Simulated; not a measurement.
# CrGa7N8: one cell, many SCF starts, part 2 of 2

How much does the result for CrGa7N8 depend on the starting moments? The same cell is run from several starts. We look at CrGa$_{7}$N$_{8}$: a supercell of a measured crystal with one cation replaced (not relaxed), with 16 atoms per cell. One Ga of COD entry 1536825 is replaced by Cr, with no charge compensation.

DFT LDA+U, PAW, plane waves, scalar-relativistic; U − J = 3.7 eV on Cr d.

### 3 No spin polarisation

Contents of input.yaml:

```yaml
crystal:
  lattice:
    - [3.985, 0.0, 0.0]
    - [0.0, 7.97, 0.0]
    - [0.0, 0.0, 3.985]
  atoms:
    - { symbol: Ga, position: [0.5, 0.0, 0.0] }
    - { symbol: Ga, position: [0.5, 0.5, 0.0] }
    - { symbol: "N", position: [0.0, 0.0, 0.0] }
    - { symbol: "N", position: [0.0, 0.5, 0.0] }
    - { symbol: Ga, position: [0.5, 0.25, 0.5] }
    - { symbol: Ga, position: [0.5, 0.75, 0.5] }
    - { symbol: "N", position: [0.0, 0.25, 0.5] }
    - { symbol: "N", position: [0.0, 0.75, 0.5] }
    - { symbol: Ga, position: [0.0, 0.0, 0.5] }
    - { symbol: Ga, position: [0.0, 0.5, 0.5] }
    - { symbol: "N", position: [0.5, 0.0, 0.5] }
    - { symbol: "N", position: [0.5, 0.5, 0.5] }
    - { symbol: Ga, position: [0.0, 0.25, 0.0] }
    - { symbol: Cr, position: [0.0, 0.75, 0.0] }
    - { symbol: "N", position: [0.5, 0.25, 0.0] }
    - { symbol: "N", position: [0.5, 0.75, 0.0] }
hamiltonian:
  xc: lda
  pseudopotentials: { kind: paw }
  hubbard: { sites: [{ species: Cr, l: d, u_eff: 3.7 }] }
basis:
  ecutwfc: 420
kpoints:
  mp_grid: { grid: [2, 1, 2] }
scf:
  occupations: { method: fermi_dirac, width: 0.01 }
  lower_state_search: "off"
output:
  forces: true
  stress: true
```

Command:

```console
$ dft run input.yaml --threads 4 --pin off --max-ram 9216MiB --backend cpu --events-out ev --progress --plain --runs-dir out
```

Standard output, cut to the lines that bear on the results:

```text
[... 13 lines as in an earlier run ...]
Bands: 89, of which v1, the nominal top of the filled ones, is band 73 counted from 1 (72 counted from 0)
[... 13 lines as in an earlier run ...]
[...]
[... 2 lines as in an earlier run ...]
SCF iter   1: F=—  HF=-32263.810971 eV  |F-HF|=—  |Δ(HF+E_count)|=         —  Δρ=1.51e-1  dr2=2.80e1  ethr=3.10e-3  ⟨swp⟩=7.7  Hψ=989  notcnv=0  defer=6
[...]
SCF iter  18: F=-32257.828319 eV  HF=-32257.828319 eV  |F-HF|=1.23e-8  |Δ(HF+E_count)|=   9.27e-9  Δρ=2.78e-6  dr2=7.59e-9  ethr=6.90e-11  ⟨swp⟩=4.0  Hψ=904  notcnv=0
the last iteration of the SCF fills more bands at one k-point than at another: 71 at k=2 and 74 at k=0 (a band counts as filled where it holds over half of its capacity, the bands of one level by their mean; [...]
SCF converged after 18 iterations
Free energy (F): -32257.828319 eV
[...]
E sigma→0 (E₀):  -32257.824125 eV
Entropy (-TS):   -0.008389 eV (-0.524 meV/atom)
Fermi energy:    17.840294 eV
[...]
--- Forces (eV/Å), atoms counted from 1 ---
  atom   1  Ga     0.00000000    -0.08489281     0.00000000
  atom   2  Ga     0.00000000     0.08489281    -0.00000000
  atom   3  N      0.00000000     0.59350637     0.00000000
  atom   4  N      0.00000000    -0.59350637     0.00000000
  atom   5  Ga     0.00000000     0.00000000     0.00000000
  atom   6  Ga    -0.00000000     0.00000000     0.00000000
  atom   7  N      0.00000000     0.00000000     0.00000000
  atom   8  N      0.00000000     0.00000000     0.00000000
[...]
--- Stress (GPa, compression-positive) ---
       41.849784       0.000000       0.000000
        0.000000      52.189213       0.000000
        0.000000       0.000000      41.849784
  P = ⅓ Tr σ = 45.2963 GPa (452.963 kbar)
Occupation matrices written to <dir>
```

It took 2.1 s on 4 threads of AMD EPYC 7R13 (Zen 3), shared host; peak memory 0.5 GiB.

Result: non-magnetic (no spin polarisation), no gap on the k-mesh. It lies 123 meV/atom above the lowest state so far (step 2).

### 4 Spin on, no moments given (the program may seed its own), plain SCF

input.yaml: that of step 3 with these lines changed.

```diff
@@ -36 +36,7 @@
   stress: true
+  write_density: true
+  write_potential: true
+  elf: true
+  volumetric_format: npy
+magnetization:
+  spin_polarized: true
```

Command:

```console
$ dft run input.yaml --threads 4 --pin off --max-ram 9216MiB --backend cpu --events-out ev --progress --plain --runs-dir out
```

Standard output, cut to the lines that bear on the results:

```text
[... 3 lines as in an earlier run ...]
band count auto-derived: 91 (N_el = 145.0; filled up to band 73; 89 by the electrons, moments and atoms)
[... 10 lines as in an earlier run ...]
Bands: 91, of which v1, the nominal top of the filled ones, is band 73 counted from 1 (72 counted from 0)
[... 16 lines as in an earlier run ...]
SCF iter   1: F=—  HF=-32263.702787 eV  |F-HF|=—  |Δ(HF+E_count)|=         —  Δρ=7.37e-2 (↑7.37e-2 ↓7.37e-2)  dr2=2.51e1  dr2_m=0.00e0  M=0.000 μB ∫|m|=0.000 μB  β_m=0.30  ethr=3.10e-3  ⟨swp⟩=7.7  Hψ=1014  notcnv=0  defer=7
[...]
[... 1 line as in an earlier run ...]
[...]
[... 1 line as in an earlier run ...]
[...]
SCF iter  15: F=-32259.789378 eV  HF=-32259.789379 eV  |F-HF|=8.07e-8  |Δ(HF+E_count)|=   4.10e-7  Δρ=4.53e-6 (↑4.32e-6 ↓4.53e-6)  dr2=8.80e-8  dr2_m=4.48e-10  M=3.000 μB ∫|m|=3.180 μB  ethr=6.90e-11  ⟨swp⟩=21.5  Hψ=4203  notcnv=0
[...]
SCF converged after 15 iterations
Magnetization: 3.0000 μB (74.0000 up, 71.0000 down)
Absolute magnetization: 3.1858 μB (∫|ρ↑−ρ↓|, with the PAW one-centre terms)
Spin contamination: 0.0224 ħ² per cell (⟨S²⟩ above its minimum at these occupations)
[...]
Free energy (F): -32259.789378 eV
[...]
E sigma→0 (E₀):  -32259.789378 eV
Fermi energy:    17.332762 eV
[... 46 lines left out: energy terms, forces, stress, bands ...]
Occupation matrices written to <dir>
```

Wall time 3.4 s (4 threads of AMD EPYC 7R13 (Zen 3), shared host); peak memory 0.57 GiB.

Nothing new: the 15 iterations lead to the state found in step 2 (ferromagnetic).

### 5 Usual moment scaled by 0.2, plain SCF

input.yaml: that of step 4 with these lines changed.

```diff
@@ -19,5 +19,7 @@
     - { symbol: Ga, position: [0.0, 0.25, 0.0] }
-    - { symbol: Cr, position: [0.0, 0.75, 0.0] }
+    - { symbol: Cr, position: [0.0, 0.75, 0.0], spin: 0.6 }
     - { symbol: "N", position: [0.5, 0.25, 0.0] }
     - { symbol: "N", position: [0.5, 0.75, 0.0] }
+magnetization:
+  spin_polarized: true
 hamiltonian:
@@ -36,7 +38 @@
   stress: true
-  write_density: true
-  write_potential: true
-  elf: true
-  volumetric_format: npy
-magnetization:
-  spin_polarized: true
```

Command:

```console
$ dft run input.yaml --threads 4 --pin off --max-ram 9216MiB --backend cpu --events-out ev --progress --plain --runs-dir out
```

Standard output, cut to the lines that bear on the results:

```text
[... 29 lines as in an earlier run ...]
Starting moments: Σ|m| = 0.6 μB on 1 of 16 sites
[... 2 lines as in an earlier run ...]
SCF iter   1: F=—  HF=-32263.687233 eV  |F-HF|=—  |Δ(HF+E_count)|=         —  Δρ=7.80e-2 (↑7.80e-2 ↓7.73e-2)  dr2=3.08e1  dr2_m=2.14e-2  M=0.602 μB ∫|m|=0.759 μB  β_m=1.00  ethr=3.10e-3  ⟨swp⟩=6.7  Hψ=1873  notcnv=0  defer=15
[...]
[... 1 line as in an earlier run ...]
[...]
[... 1 line as in an earlier run ...]
[...]
spin-set hold released at iteration 8 (site moments contracting): the magnetisation degrees of freedom join the quasi-Newton model from the next iteration; the mixer history was flushed
[...]
SCF iter  18: F=-32259.789379 eV  HF=-32259.789379 eV  |F-HF|=3.62e-8  |Δ(HF+E_count)|=   2.68e-8  Δρ=1.93e-6 (↑1.93e-6 ↓1.74e-6)  dr2=3.08e-8  dr2_m=4.53e-10  M=3.000 μB ∫|m|=3.180 μB  ethr=6.90e-11  ⟨swp⟩=4.0  Hψ=1577  notcnv=0
[...]
SCF converged after 18 iterations
Magnetization: 3.0000 μB (74.0000 up, 71.0000 down)
Absolute magnetization: 3.1858 μB (∫|ρ↑−ρ↓|, with the PAW one-centre terms)
Spin contamination: 0.0224 ħ² per cell (⟨S²⟩ above its minimum at these occupations)
[...]
Free energy (F): -32259.789379 eV
[...]
E sigma→0 (E₀):  -32259.789379 eV
Fermi energy:    17.332696 eV
[... 41 lines left out: energy terms, forces, stress ...]
Occupation matrices written to <dir>
```

It took 3.9 s on 4 threads of AMD EPYC 7R13 (Zen 3), shared host; peak memory 0.56 GiB.

This is the state of step 2 again (ferromagnetic), after 18 iterations.

### 6 Moments + scaled by 0.5, plain SCF

input.yaml: that of step 5 with these lines changed.

```diff
@@ -19,3 +19,3 @@
     - { symbol: Ga, position: [0.0, 0.25, 0.0] }
-    - { symbol: Cr, position: [0.0, 0.75, 0.0], spin: 0.6 }
+    - { symbol: Cr, position: [0.0, 0.75, 0.0], spin: 1.5 }
     - { symbol: "N", position: [0.5, 0.25, 0.0] }
@@ -38 +38,5 @@
   stress: true
+  write_density: true
+  write_potential: true
+  elf: true
+  volumetric_format: npy
```

Command:

```console
$ dft run input.yaml --threads 4 --pin off --max-ram 9216MiB --backend cpu --events-out ev --progress --plain --runs-dir out
```

Standard output, cut to the lines that bear on the results:

```text
[... 29 lines as in an earlier run ...]
Starting moments: Σ|m| = 1.5 μB on 1 of 16 sites
[... 2 lines as in an earlier run ...]
SCF iter   1: F=—  HF=-32264.112140 eV  |F-HF|=—  |Δ(HF+E_count)|=         —  Δρ=7.87e-2 (↑6.62e-2 ↓7.87e-2)  dr2=2.29e1  dr2_m=3.19e-1  M=2.551 μB ∫|m|=2.707 μB  β_m=1.00  ethr=3.10e-3  ⟨swp⟩=7.5  Hψ=1977  notcnv=0  defer=11
[...]
[... 1 line as in an earlier run ...]
[...]
spin-set hold released at iteration 7 (site moments contracting): the magnetisation degrees of freedom join the quasi-Newton model from the next iteration; the mixer history was flushed
[...]
SCF iter  14: F=-32259.789379 eV  HF=-32259.789379 eV  |F-HF|=1.27e-8  |Δ(HF+E_count)|=   5.77e-8  Δρ=1.81e-6 (↑1.81e-6 ↓1.46e-6)  dr2=1.65e-8  dr2_m=2.90e-10  M=3.000 μB ∫|m|=3.180 μB  ethr=6.90e-11  ⟨swp⟩=21.5  Hψ=3799  notcnv=0
[...]
SCF converged after 14 iterations
Magnetization: 3.0000 μB (74.0000 up, 71.0000 down)
Absolute magnetization: 3.1858 μB (∫|ρ↑−ρ↓|, with the PAW one-centre terms)
Spin contamination: 0.0224 ħ² per cell (⟨S²⟩ above its minimum at these occupations)
[...]
Free energy (F): -32259.789379 eV
[...]
E sigma→0 (E₀):  -32259.789379 eV
Fermi energy:    17.332727 eV
[... 46 lines left out: energy terms, forces, stress, bands ...]
Occupation matrices written to <dir>
```

It took 4 s on 4 threads of AMD EPYC 7R13 (Zen 3), shared host; peak memory 0.56 GiB.

Nothing new: the 14 iterations lead to the state found in step 2 (ferromagnetic).

### 7 Usual moment, spin not held back in the first iterations, no switch to direct minimisation

input.yaml: that of step 6 with these lines changed.

```diff
@@ -19,3 +19,3 @@
     - { symbol: Ga, position: [0.0, 0.25, 0.0] }
-    - { symbol: Cr, position: [0.0, 0.75, 0.0], spin: 1.5 }
+    - { symbol: Cr, position: [0.0, 0.75, 0.0], spin: 3.0 }
     - { symbol: "N", position: [0.5, 0.25, 0.0] }
@@ -35,2 +35,4 @@
   lower_state_search: "off"
+  algorithm: density_mixing
+  mixing: { spin_hold: "off" }
 output:
```

Command:

```console
$ dft run input.yaml --threads 4 --pin off --max-ram 9216MiB --backend cpu --events-out ev --progress --plain --runs-dir out
```

Standard output, cut to the lines that bear on the results:

```text
[... 29 lines as in an earlier run ...]
Starting moments: Σ|m| = 3 μB on 1 of 16 sites
[... 2 lines as in an earlier run ...]
SCF iter   1: F=—  HF=-32264.715888 eV  |F-HF|=—  |Δ(HF+E_count)|=         —  Δρ=7.17e-2 (↑7.17e-2 ↓6.89e-2)  dr2=2.04e1  dr2_m=3.09e-1  M=3.000 μB ∫|m|=3.285 μB  β_m=0.30  ethr=3.10e-3  ⟨swp⟩=7.3  Hψ=1939  notcnv=0  defer=11
[...]
[... 1 line as in an earlier run ...]
[...]
[... 1 line as in an earlier run ...]
[...]
SCF iter  13: F=-32259.789379 eV  HF=-32259.789379 eV  |F-HF|=1.87e-8  |Δ(HF+E_count)|=   5.11e-8  Δρ=1.60e-6 (↑1.59e-6 ↓1.60e-6)  dr2=2.48e-8  dr2_m=8.66e-11  M=3.000 μB ∫|m|=3.180 μB  ethr=6.90e-11  ⟨swp⟩=7.5  Hψ=2897  notcnv=0
[...]
SCF converged after 13 iterations
Magnetization: 3.0000 μB (74.0000 up, 71.0000 down)
Absolute magnetization: 3.1858 μB (∫|ρ↑−ρ↓|, with the PAW one-centre terms)
Spin contamination: 0.0224 ħ² per cell (⟨S²⟩ above its minimum at these occupations)
[...]
Free energy (F): -32259.789379 eV
[...]
E sigma→0 (E₀):  -32259.789379 eV
Fermi energy:    17.332715 eV
[... 46 lines left out: energy terms, forces, stress, bands ...]
Occupation matrices written to <dir>
```

It took 3.9 s on 4 threads of AMD EPYC 7R13 (Zen 3), shared host; peak memory 0.57 GiB.

This is the state of step 2 again (ferromagnetic), after 13 iterations.

### 8 The runs side by side

| step | iterations | state | moments of Cr14 (μB) | total (μB) | gap (eV) | pressure (GPa) | above lowest (meV/atom) |
| --- | --- | --- | --- | --- | --- | --- | --- |
| 2 | 11 | 1 | 2.36 | 3.00 | 0.56 | 50.1 | 0.0 |
| 3 | 18 | 2 | 0.00 | 0.00 | none | 45.3 | 123 |
| 4 | 15 | 1 | 2.36 | 3.00 | 0.56 | 50.1 | 0.0 |
| 5 | 18 | 1 | 2.36 | 3.00 | 0.56 | 50.1 | 0.0 |
| 6 | 14 | 1 | 2.36 | 3.00 | 0.56 | 50.1 | 0.0 |
| 7 | 13 | 1 | 2.36 | 3.00 | 0.56 | 50.1 | 0.0 |

States are numbered from the lowest. Starts by step: 2 usual moment, plain SCF; 3 no spin polarisation; 4 spin on, no moments given (the program may seed its own), plain SCF; 5 usual moment scaled by 0.2, plain SCF; 6 moments + scaled by 0.5, plain SCF; 7 usual moment, spin not held back in the first iterations, no switch to direct minimisation.

The 6 runs of this session took 20 s in all, from 2.1 s to 4 s each.

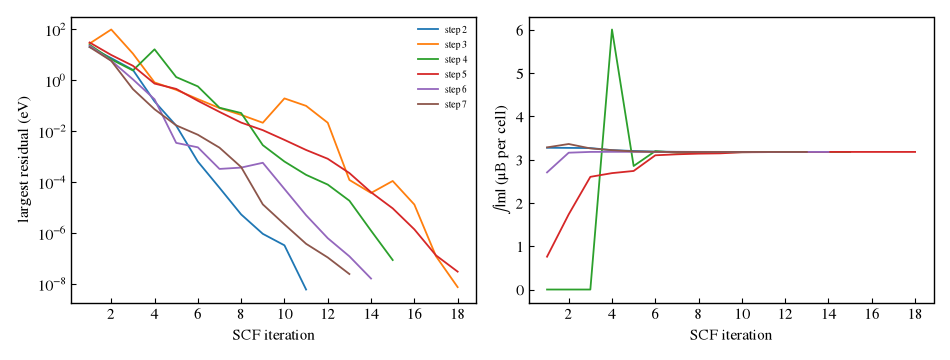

Residual and absolute moment along the iterations.

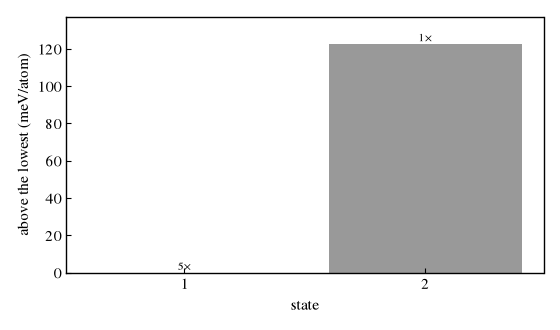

Energy of each distinct state, with the number of starts that reached it (red ferromagnetic, blue opposed moments, grey non-magnetic, green other).

### 9 What came out

This closing draws on all 2 parts.

| quantity | value |
| --- | --- |
| distinct states | 2 from 6 converged runs |
| lowest state from plain starts | ferromagnetic |
| its moments | Cr14 2.36 μB |
| total moment | 3.00 μB per cell |
| gap on the k-mesh | 0.56 eV |
| pressure | 50.1 GPa |
| largest force | 0.272 eV/Å |
| next state | non-magnetic (no spin polarisation), 123 meV/atom higher |

Distinct end states: 2, from 6 converged runs. Switching spin polarisation off costs 123 meV/atom in free energy, smearing entropy included. A lower state than any found can't be excluded. The cell holds one magnetic atom, so no order but the parallel one can form in it. The mesh is coarse, so energy differences (and at times their sign) aren't converged.
